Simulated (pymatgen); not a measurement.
# ZnSe₂ seen with X-rays and with neutrons

ZnSe₂, cubic, space group Pa3̄ (No. 205), a = 6.374 Å (computed by DFT). Both patterns were computed from this one structure by kinematic theory, for Cu Kα₁ radiation (1.5406 Å) and neutrons of 1.494 Å (nuclear scattering alone). The axis d doesn’t depend on the wavelength, so lines of the same planes stand at the same place.

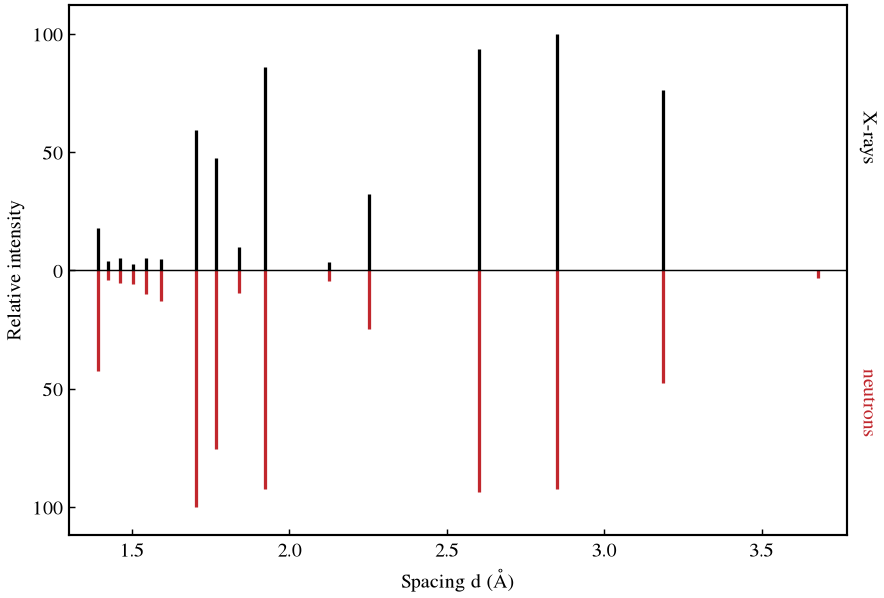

In the range that both cover, (210) (d = 2.851 Å) is the strongest line with X-rays and (321) (d = 1.704 Å) with neutrons. (321) goes from 60 % with X-rays to 100 % with neutrons. (200) goes from 76 % with X-rays to 48 % with neutrons. X-rays scatter from electrons, so Se with 34 of them outweighs Zn with 30, and the atoms' scattering falls off towards small d. Neutrons scatter from nuclei, without such a fall-off, and with scattering lengths that have nothing to do with the number of electrons: 8.0 fm for Se and 5.7 fm for Zn. Both patterns are scaled to their strongest line in the range shown; lines under about 2 % are missing. The run says nothing on whether this crystal structure is the stable one.

Run times and hardware (pymatgen, ZnSe2), all on 1 thread of Arm Neoverse V2, shared host:

| run | wall time |
| --- | --- |
| X-ray powder pattern | 1.2 s |
| neutron powder pattern | 1.2 s |
